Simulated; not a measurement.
**SiH₃+ (singlet): wave-function methods side by side at distance Si1–H3 = 4.924 Å, cc-pVDZ**

Aim: climb from Hartree-Fock through coupled cluster and multireference methods for SiH₃+ (singlet) at one geometry and basis, and see what each rung misses.

Program: an electronic-structure code, Gaussian basis. Level of theory: cc-pVDZ, core rule «outside noble gas», up to 5 orbitals frozen. These are calculated values, not measurements.

To be run: UHF; CCSD(T) on RHF; CCSD(T) on UHF; BCCD(T) on RHF; CISD; CCSDT(Q) on RHF; CCSDT(Q) on UHF; CCSDTQ on RHF; CASSCF and MRCISD+Q, 2 electrons in 2 orbitals; CASSCF and NEVPT2, 2 electrons in 2 orbitals; CASSCF and MRCISD+Q, 6 electrons in 7 orbitals; CASSCF and NEVPT2, 6 electrons in 7 orbitals; Full CI.

26 further runs of the same task are left out: 6 for a known fault of the program, 1 for a mislabelled method, 15 that didn't finish, 4 set aside as unsound or not needed.

## Step 1: The system

The geometry derives from a PBE0/def2-TZVP stationary point (not a proven minimum). One bond is set to the value named and the two fragments are kept rigid.

4 atoms, charge 1, spin multiplicity 1.

Atoms are counted from 1 here; the program's logs count them from 0.

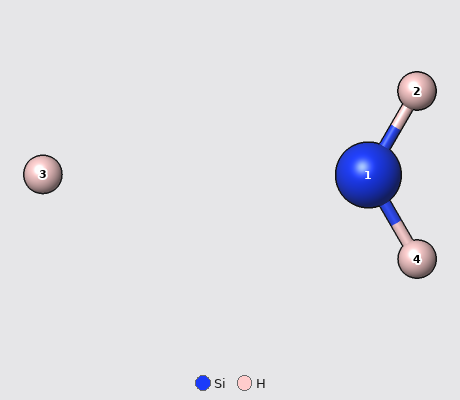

The structure; silicon blue, hydrogen pink; atoms are numbered from 1 in the order of the file.

In the tables R marks a restricted determinant and U an unrestricted one; 'valence' is the active space of 6 electrons in 7 orbitals; 'pair' is the active space of 2 electrons in 2 orbitals; energies count from the table's Hartree-Fock row.

## Step 2: UHF

in.yaml

```yaml
crystal:
  periodic: [false, false, false]
  atoms:
    - {symbol: Si, position_ang: [0.056856, -0.096315, 0.000221]}
    - {symbol: H, position_ang: [1.528799, -0.082087, 0.000125]}
    - {symbol: H, position_ang: [-2.446246, 4.143988, -0.009497]}
    - {symbol: H, position_ang: [-0.666794, -1.378165, 0.003222]}
basis:
  gaussian: {orbitals: cc-pVDZ}
total_charge: 1
magnetization: {spin_polarized: true, initial_magnetization: 0}
hamiltonian: {xc: hf}
output: {orbitals: {seedname: orbitals}}
```

Command:

```console
$ dft run in.yaml --threads 1 --pin off --events-out ev --progress --plain --max-ram 2393MiB
```

Standard output:

```text
Functional definition: HF
  name "HF"
  cite "Fock, Z. Phys. 61, 126 (1930) doi:10.1007/BF01340294"
  parent pbe
  exchange = exact_x
  correlation = 0
314 factors; integrals over basis functions are off by at most 1.2e-3 eV
mean field evaluation 1: about -7891.1607 eV, gradient 6.4e0 eV
mean field evaluation 2: about -7891.1616 eV, gradient 6.4e0 eV
mean field evaluation 4: about -7891.3333 eV, gradient 1.1e1 eV
mean field evaluation 8: about -7893.2346 eV, gradient 1.3e-1 eV
mean field evaluation 16: about -7893.2349 eV, gradient 3.3e-4 eV
mean field evaluation 32: about -7897.4913 eV, gradient 1.3e-1 eV
mean field -7897.49177684 eV, -290.2274696866 hartree, gradient 2.1e-5 eV, S^2 1.004278; 1 other end points of the search recorded, 0 dependent functions left out
reference -7897.49177684 eV, -290.2274696866 hartree; 8, 8 occupied and 25, 25 virtual orbitals, 314 factors
Total energy: -7897.49177684 eV, -290.2274696866 hartree
```

Run time: 0.33 s. Hardware: 1 thread of Intel Xeon Platinum 8259CL at 2.50GHz, shared host.

From the report: ⟨S²⟩ of the determinant 1.004 (pure singlet: 0.00). The determinant is far from a pure spin state, so its energy mixes those of several spin states (harmless only where they are near-degenerate, as at dissociation).

The unrestricted solution breaks the spin symmetry, so the restricted determinant is unstable here.

## Step 3: CCSD(T) on RHF

in.yaml, as its differences from that of step 2:

```diff
@@ -10,4 +10,3 @@
 total_charge: 1
-magnetization: {spin_polarized: true, initial_magnetization: 0}
-hamiltonian: {xc: hf}
-output: {orbitals: {seedname: orbitals}}
+magnetization: {spin_polarized: false}
+correlation: {method: ccsd_t, electrons: outside_noble_gas}
```

Same command.

Standard output, cut to the lines that bear on the results:

```text
Functional definition: HF
  name "HF"
  cite "Fock, Z. Phys. 61, 126 (1930) doi:10.1007/BF01340294"
  parent pbe
[...]
314 factors; integrals over basis functions are off by at most 1.2e-3 eV
[...]
mean field -7893.23492996 eV, -290.0710334491 hartree, gradient 1.6e-6 eV, S^2 0.000000; 0 other end points of the search recorded, 0 dependent functions left out; unrestricted orbitals would lower it
unrestricted determinant -7897.49177684 eV, -290.2274696866 hartree, S^2 1.0043
5 core orbitals not correlated: weight in the atoms' cores, before any rotation towards them, 1.000 or more for the frozen orbitals, at most 0.000 for the correlated occupied ones
reference -7893.23492996 eV, -290.0710334491 hartree; 3, 3 occupied and 25, 25 virtual orbitals, 314 factors
second order -4.75095494 eV of doubles, -0.00000000 eV of singles
cycle   1  -3.53592980 eV  change    -1.1e0 eV  update   1.6e-1
[...]
cycle  23  -6.16762178 eV  change    2.5e-7 eV  update   1.0e-7
perturbative correction -0.69670272 eV, -0.0256033528 hartree
WARN: the results are in doubt because among natural orbitals full CI differs from the method by +0.155 eV
Total energy: -7900.09925446 eV, -290.3232927219 hartree
In doubt: among natural orbitals full CI differs from the method by +0.155 eV
```

Run time: 1.1 s. Hardware: 1 thread of Intel Xeon Platinum 8259CL at 2.50GHz, shared host.

From the report: correlation -6.8643 eV; T1 0.167; largest double amplitude 1.04. Mind the lines of doubt at the end of the log.

## Step 4: CCSD(T) on UHF

in.yaml, as its differences from that of step 3:

```diff
@@ -10,3 +10,3 @@
 total_charge: 1
-magnetization: {spin_polarized: false}
+magnetization: {spin_polarized: true, initial_magnetization: 0}
 correlation: {method: ccsd_t, electrons: outside_noble_gas}
```

Same command.

Standard output, cut to the lines that bear on the results:

```text
Functional definition: HF
  name "HF"
  cite "Fock, Z. Phys. 61, 126 (1930) doi:10.1007/BF01340294"
  parent pbe
[...]
314 factors; integrals over basis functions are off by at most 1.2e-3 eV
[...]
mean field -7897.49177684 eV, -290.2274696866 hartree, gradient 1.1e-6 eV, S^2 1.004278; 6 other end points of the search recorded, 0 dependent functions left out
determinant -7897.49177684 eV, -290.2274696866 hartree, with singles and doubles -7899.72620346 eV, -290.3095833505 hartree
determinant -7895.31555181 eV, -290.1474948918 hartree, with singles and doubles -7897.79157371 eV, -290.2384870184 hartree
determinant -7893.23492996 eV, -290.0710334491 hartree, with singles and doubles -7898.38663150 eV, -290.2603549890 hartree
5 core orbitals not correlated: weight in the atoms' cores, before any rotation towards them, 1.000 or more for the frozen orbitals, at most 0.000 for the correlated occupied ones
reference -7897.49177684 eV, -290.2274696866 hartree; 3, 3 occupied and 25, 25 virtual orbitals, 314 factors
second order -1.66850468 eV of doubles, -0.00000000 eV of singles
cycle   1  -2.23449007 eV  change   -6.3e-5 eV  update   2.2e-4
[...]
cycle   9  -2.23456433 eV  change   -1.1e-6 eV  update   1.7e-6
perturbative correction -0.03683612 eV, -0.0013537026 hartree
Total energy: -7899.76317730 eV, -290.3109421138 hartree
```

It took 2.3 s on 1 thread of Intel Xeon Platinum 8259CL at 2.50GHz, shared host.

From the report: ⟨S²⟩ of the determinant 1.004 (pure singlet: 0.00); correlation -2.2714 eV; T1 0.013; largest double amplitude 0.05. The determinant is far from a pure spin state, so its energy mixes those of several spin states (harmless only where they are near-degenerate, as at dissociation).

## Step 5: BCCD(T) on RHF

in.yaml, as its differences from that of step 4:

```diff
@@ -10,3 +10,3 @@
 total_charge: 1
-magnetization: {spin_polarized: true, initial_magnetization: 0}
-correlation: {method: ccsd_t, electrons: outside_noble_gas}
+magnetization: {spin_polarized: false}
+correlation: {method: bccd_t, electrons: outside_noble_gas}
```

The command is unchanged.

Standard output, cut to the lines that bear on the results:

```text
Functional definition: HF
  name "HF"
  cite "Fock, Z. Phys. 61, 126 (1930) doi:10.1007/BF01340294"
  parent pbe
[...]
314 factors; integrals over basis functions are off by at most 1.2e-3 eV
[...]
mean field -7893.23492996 eV, -290.0710334491 hartree, gradient 1.6e-6 eV, S^2 0.000000; 0 other end points of the search recorded, 0 dependent functions left out; unrestricted orbitals would lower it
unrestricted determinant -7897.49177684 eV, -290.2274696866 hartree, S^2 1.0043
5 core orbitals not correlated: weight in the atoms' cores, before any rotation towards them, 1.000 or more for the frozen orbitals, at most 0.000 for the correlated occupied ones
reference -7893.23492996 eV, -290.0710334491 hartree; 3, 3 occupied and 25, 25 virtual orbitals, 314 factors
second order -4.75095494 eV of doubles, -0.00000000 eV of singles
cycle   1  -3.61482897 eV  change    -1.2e0 eV  update   1.6e-1
[...]
cycle  22  -6.16571339 eV  change    6.8e-7 eV  update   9.4e-8
perturbative correction -0.49209022 eV, -0.0180839821 hartree
WARN: these amplitudes may be one of several solutions (largest doubles amplitude 0.87, level shift 8.66 eV)
Total energy: -7899.89273357 eV, -290.3157032191 hartree
```

It took 1.3 s on 1 thread of Intel Xeon Platinum 8259CL at 2.50GHz, shared host.

From the report: correlation -6.6578 eV; largest double amplitude 0.87. The report flags that the cluster equations may have other roots.

## Step 6: CISD

in.yaml, as its differences from that of step 5:

```diff
@@ -10,3 +10,2 @@
 total_charge: 1
-magnetization: {spin_polarized: false}
-correlation: {method: bccd_t, electrons: outside_noble_gas}
+correlation: {active_space: {ras: {orbitals: [3, 0, 25], electrons: 6, max_holes: 2, max_particles: 2}, fixed_orbitals: true}}
```

The command is unchanged.

Standard output:

```text
Functional definition: HF
  name "HF"
  cite "Fock, Z. Phys. 61, 126 (1930) doi:10.1007/BF01340294"
  parent pbe
  exchange = exact_x
  correlation = 0
314 factors; integrals over basis functions are off by at most 1.2e-3 eV
mean field evaluation 1: about -7891.1607 eV, gradient 9.1e0 eV
mean field evaluation 2: about -7891.1616 eV, gradient 9.0e0 eV
mean field evaluation 4: about -7891.3333 eV, gradient 1.5e1 eV
mean field evaluation 8: about -7893.2351 eV, gradient 1.9e-1 eV
mean field -7893.23492996 eV, -290.0710334491 hartree, gradient 1.6e-6 eV, S^2 0.000000; 0 other end points of the search recorded, 0 dependent functions left out
reference -7893.23492996 eV, -290.0710334491 hartree; 8, 8 occupied and 25, 25 virtual orbitals, 314 factors
state -7898.53561002 eV, -290.2658298486 hartree
Total energy: -7898.53561002 eV, -290.2658298486 hartree
```

Wall time 0.69 s (1 thread of Intel Xeon Platinum 8259CL at 2.50GHz, shared host).

From the report: 2,272 determinants.

## Step 7: CCSDT(Q) on RHF

in.yaml, as its differences from that of step 6:

```diff
@@ -10,2 +10,3 @@
 total_charge: 1
-correlation: {active_space: {ras: {orbitals: [3, 0, 25], electrons: 6, max_holes: 2, max_particles: 2}, fixed_orbitals: true}}
+magnetization: {spin_polarized: false}
+correlation: {method: ccsdt_q, electrons: outside_noble_gas}
```

Same command.

Standard output, cut to the lines that bear on the results:

```text
Functional definition: HF
  name "HF"
  cite "Fock, Z. Phys. 61, 126 (1930) doi:10.1007/BF01340294"
  parent pbe
[...]
571 factors; integrals over basis functions are off by at most 2.1e-7 eV
[...]
mean field -7893.23494373 eV, -290.0710339551 hartree, gradient 1.6e-6 eV, S^2 0.000000; 0 other end points of the search recorded, 0 dependent functions left out; unrestricted orbitals would lower it
unrestricted determinant -7897.49179469 eV, -290.2274703426 hartree, S^2 1.0043
5 core orbitals not correlated: weight in the atoms' cores, before any rotation towards them, 1.000 or more for the frozen orbitals, at most 0.000 for the correlated occupied ones
reference -7893.23494373 eV, -290.0710339551 hartree; 3, 3 occupied and 25, 25 virtual orbitals, 571 factors
second order -4.75099136 eV of doubles, -0.00000000 eV of singles
cycle   1  -3.53594250 eV  change    -1.1e0 eV  update   1.6e-1
[...]
cycle  24  -6.53182405 eV  change   -2.2e-7 eV  update   2.1e-7
perturbative correction -0.02124875 eV, -0.0007808770 hartree
WARN: these amplitudes may be one of several solutions (largest doubles amplitude 1.15, level shift 8.66 eV)
Total energy: -7899.78801652 eV, -290.3118549386 hartree
```

It took 3 s on 1 thread of Intel Xeon Platinum 8259CL at 2.50GHz, shared host.

From the report: correlation -6.5531 eV; T1 0.182; largest double amplitude 1.15. The report flags that the cluster equations may have other roots.

## Step 8: CCSDT(Q) on UHF

in.yaml, as its differences from that of step 7:

```diff
@@ -10,3 +10,3 @@
 total_charge: 1
-magnetization: {spin_polarized: false}
+magnetization: {spin_polarized: true, initial_magnetization: 0}
 correlation: {method: ccsdt_q, electrons: outside_noble_gas}
```

Launched as before.

Standard output:

```text
Functional definition: HF
  name "HF"
  cite "Fock, Z. Phys. 61, 126 (1930) doi:10.1007/BF01340294"
  parent pbe
  exchange = exact_x
  correlation = 0
571 factors; integrals over basis functions are off by at most 2.1e-7 eV
mean field evaluation 1: about -7891.1605 eV, gradient 6.4e0 eV
mean field evaluation 2: about -7891.1616 eV, gradient 6.4e0 eV
mean field evaluation 4: about -7891.3302 eV, gradient 1.1e1 eV
mean field evaluation 8: about -7893.2346 eV, gradient 1.3e-1 eV
mean field evaluation 16: about -7893.2349 eV, gradient 6.8e-5 eV
mean field evaluation 32: about -7897.4918 eV, gradient 1.9e-6 eV
mean field evaluation 64: about -7897.3083 eV, gradient 4.1e0 eV
mean field evaluation 96: about -7897.4811 eV, gradient 6.7e-1 eV
mean field evaluation 128: about -7897.4870 eV, gradient 5.0e-1 eV
mean field evaluation 160: about -7892.3268 eV, gradient 5.4e-2 eV
mean field evaluation 192: about -7890.8674 eV, gradient 1.0e-2 eV
mean field -7897.49179469 eV, -290.2274703427 hartree, gradient 1.9e-6 eV, S^2 1.004278; 7 other end points of the search recorded, 0 dependent functions left out
determinant -7897.49179469 eV, -290.2274703427 hartree, with singles and doubles -7899.72622121 eV, -290.3095840026 hartree
determinant -7895.31557007 eV, -290.1474955631 hartree, with singles and doubles -7897.79158857 eV, -290.2384875644 hartree
determinant -7893.23494373 eV, -290.0710339551 hartree, with singles and doubles -7898.38664772 eV, -290.2603555848 hartree
5 core orbitals not correlated: weight in the atoms' cores, before any rotation towards them, 1.000 or more for the frozen orbitals, at most 0.000 for the correlated occupied ones
reference -7897.49179469 eV, -290.2274703427 hartree; 3, 3 occupied and 25, 25 virtual orbitals, 571 factors
second order -1.66852968 eV of doubles, -0.00000000 eV of singles
cycle   1  -2.05742764 eV  change   -3.9e-1 eV  update   5.1e-2
cycle   2  -2.26547271 eV  change   -2.1e-1 eV  update   2.3e-2
cycle   3  -2.28285503 eV  change   -1.7e-2 eV  update   7.4e-3
cycle   4  -2.28611601 eV  change   -3.3e-3 eV  update   2.5e-3
cycle   5  -2.28529904 eV  change    8.2e-4 eV  update   1.0e-3
cycle   6  -2.28537255 eV  change   -7.4e-5 eV  update   3.4e-4
cycle   7  -2.28556506 eV  change   -1.9e-4 eV  update   1.1e-4
cycle   8  -2.28554773 eV  change    1.7e-5 eV  update   5.0e-5
cycle   9  -2.28552556 eV  change    2.2e-5 eV  update   3.3e-5
cycle  10  -2.28553360 eV  change   -8.0e-6 eV  update   3.0e-5
cycle  11  -2.28553343 eV  change    1.7e-7 eV  update   3.0e-5
cycle  12  -2.28553324 eV  change    1.9e-7 eV  update   3.0e-5
cycle  13  -2.28552606 eV  change    7.2e-6 eV  update   2.9e-5
cycle  14  -2.28553036 eV  change   -4.3e-6 eV  update   2.9e-5
cycle  15  -2.28555253 eV  change   -2.2e-5 eV  update   2.4e-5
cycle  16  -2.28556029 eV  change   -7.8e-6 eV  update   1.5e-5
cycle  17  -2.28555520 eV  change    5.1e-6 eV  update   6.4e-6
cycle  18  -2.28555243 eV  change    2.8e-6 eV  update   2.6e-6
cycle  19  -2.28555326 eV  change   -8.3e-7 eV  update   1.2e-6
cycle  20  -2.28555417 eV  change   -9.1e-7 eV  update   7.2e-7
cycle  21  -2.28555428 eV  change   -1.1e-7 eV  update   4.7e-7
perturbative correction -0.00051019 eV, -0.0000187490 hartree
Total energy: -7899.77785916 eV, -290.3114816622 hartree
```

Wall time 6.5 s (1 thread of Intel Xeon Platinum 8259CL at 2.50GHz, shared host).

From the report: ⟨S²⟩ of the determinant 1.004 (pure singlet: 0.00); correlation -2.2861 eV; T1 0.013; largest double amplitude 0.06. The determinant is far from a pure spin state, so its energy mixes those of several spin states (harmless only where they are near-degenerate, as at dissociation).

## Step 9: CCSDTQ on RHF

in.yaml, as its differences from that of step 8:

```diff
@@ -10,3 +10,3 @@
 total_charge: 1
-magnetization: {spin_polarized: true, initial_magnetization: 0}
-correlation: {method: ccsdt_q, electrons: outside_noble_gas}
+magnetization: {spin_polarized: false}
+correlation: {method: ccsdtq, electrons: outside_noble_gas}
```

The command is unchanged.

Standard output, cut to the lines that bear on the results:

```text
Functional definition: HF
  name "HF"
  cite "Fock, Z. Phys. 61, 126 (1930) doi:10.1007/BF01340294"
  parent pbe
[...]
571 factors; integrals over basis functions are off by at most 2.1e-7 eV
[...]
mean field -7893.23494373 eV, -290.0710339551 hartree, gradient 1.6e-6 eV, S^2 0.000000; 0 other end points of the search recorded, 0 dependent functions left out; unrestricted orbitals would lower it
unrestricted determinant -7897.49179469 eV, -290.2274703426 hartree, S^2 1.0043
5 core orbitals not correlated: weight in the atoms' cores, before any rotation towards them, 1.000 or more for the frozen orbitals, at most 0.000 for the correlated occupied ones
reference -7893.23494373 eV, -290.0710339551 hartree; 3, 3 occupied and 25, 25 virtual orbitals, 571 factors
second order -4.75099136 eV of doubles, -0.00000000 eV of singles
cycle   1  -3.53594250 eV  change    -1.1e0 eV  update   1.6e-1
[...]
cycle  25  -6.54350824 eV  change    5.6e-8 eV  update   2.3e-7
WARN: these amplitudes may be one of several solutions (largest doubles amplitude 1.15, level shift 8.66 eV)
Total energy: -7899.77845197 eV, -290.3115034478 hartree
```

It took 32 s on 1 thread of Intel Xeon Platinum 8259CL at 2.50GHz, shared host; peak memory 0.27 GiB.

From the report: correlation -6.5435 eV; T1 0.183; largest double amplitude 1.15. The report flags that the cluster equations may have other roots.

## Step 10: CASSCF and MRCISD+Q, 2 electrons in 2 orbitals

in.yaml, as its differences from that of step 9:

```diff
@@ -10,3 +10,2 @@
 total_charge: 1
-magnetization: {spin_polarized: false}
-correlation: {method: ccsdtq, electrons: outside_noble_gas}
+correlation: {method: fic_mrcisd_q, electrons: outside_noble_gas, active_space: {window: {electrons: 2, orbitals: 2}}}
```

Same command.

Standard output, cut to the lines that bear on the results:

```text
Functional definition: HF
  name "HF"
  cite "Fock, Z. Phys. 61, 126 (1930) doi:10.1007/BF01340294"
  parent pbe
[...]
314 factors; integrals over basis functions are off by at most 1.2e-3 eV
[...]
mean field -7893.23492996 eV, -290.0710334491 hartree, gradient 1.6e-6 eV, S^2 0.000000; 0 other end points of the search recorded, 0 dependent functions left out; unrestricted orbitals would lower it
reference -7893.23492996 eV, -290.0710334491 hartree; 8, 8 occupied and 25, 25 virtual orbitals, 314 factors
state -7897.45079899 eV, -290.2259637786 hartree
contracted CI cycle   1: correlation 0.00000000 eV, 0.0000000000 hartree, residual 1.07e1 eV
contracted CI cycle   2: correlation -2.15194412 eV, -0.0790824878 hartree, residual 1.65e0 eV
contracted CI cycle   3: correlation -2.21533979 eV, -0.0814122356 hartree, residual 4.73e-1 eV
contracted CI cycle   4: correlation -2.22152246 eV, -0.0816394446 hartree, residual 1.72e-1 eV
contracted CI cycle   5: correlation -2.22217428 eV, -0.0816633985 hartree, residual 5.48e-2 eV
contracted CI cycle   6: correlation -2.22223678 eV, -0.0816656953 hartree, residual 1.76e-2 eV
contracted CI cycle   7: correlation -2.22224292 eV, -0.0816659209 hartree, residual 4.70e-3 eV
contracted CI cycle   8: correlation -2.22224340 eV, -0.0816659385 hartree, residual 1.55e-3 eV
contracted CI cycle   9: correlation -2.22224344 eV, -0.0816659403 hartree, residual 4.51e-4 eV
state -7897.45079899 eV, -290.2259637786 hartree; corrected -7899.79673802 eV, -290.3121754477 hartree
Total energy: -7899.79673802 eV, -290.3121754477 hartree
```

Wall time 0.51 s (1 thread of Intel Xeon Platinum 8259CL at 2.50GHz, shared host).

From the report: 4 determinants; active occupations 1.04, 0.96.

## Step 11: CASSCF and NEVPT2, 2 electrons in 2 orbitals

in.yaml, as its differences from that of step 10:

```diff
@@ -10,2 +10,2 @@
 total_charge: 1
-correlation: {method: fic_mrcisd_q, electrons: outside_noble_gas, active_space: {window: {electrons: 2, orbitals: 2}}}
+correlation: {method: sc_nevpt2, electrons: outside_noble_gas, active_space: {window: {electrons: 2, orbitals: 2}}}
```

The command is unchanged.

Standard output:

```text
Functional definition: HF
  name "HF"
  cite "Fock, Z. Phys. 61, 126 (1930) doi:10.1007/BF01340294"
  parent pbe
  exchange = exact_x
  correlation = 0
314 factors; integrals over basis functions are off by at most 1.2e-3 eV
mean field evaluation 1: about -7891.1607 eV, gradient 9.1e0 eV
mean field evaluation 2: about -7891.1616 eV, gradient 9.0e0 eV
mean field evaluation 4: about -7891.3333 eV, gradient 1.5e1 eV
mean field evaluation 8: about -7893.2351 eV, gradient 1.9e-1 eV
mean field -7893.23492996 eV, -290.0710334491 hartree, gradient 1.6e-6 eV, S^2 0.000000; 0 other end points of the search recorded, 0 dependent functions left out; unrestricted orbitals would lower it
reference -7893.23492996 eV, -290.0710334491 hartree; 8, 8 occupied and 25, 25 virtual orbitals, 314 factors
state -7897.45079899 eV, -290.2259637786 hartree
state -7897.45079899 eV, -290.2259637786 hartree; corrected -7899.15272017 eV, -290.2885082281 hartree
Total energy: -7899.15272017 eV, -290.2885082281 hartree
```

Wall time 0.3 s (1 thread of Intel Xeon Platinum 8259CL at 2.50GHz, shared host).

From the report: 4 determinants; active occupations 1.04, 0.96.

(Continued in part 2 of 2.)
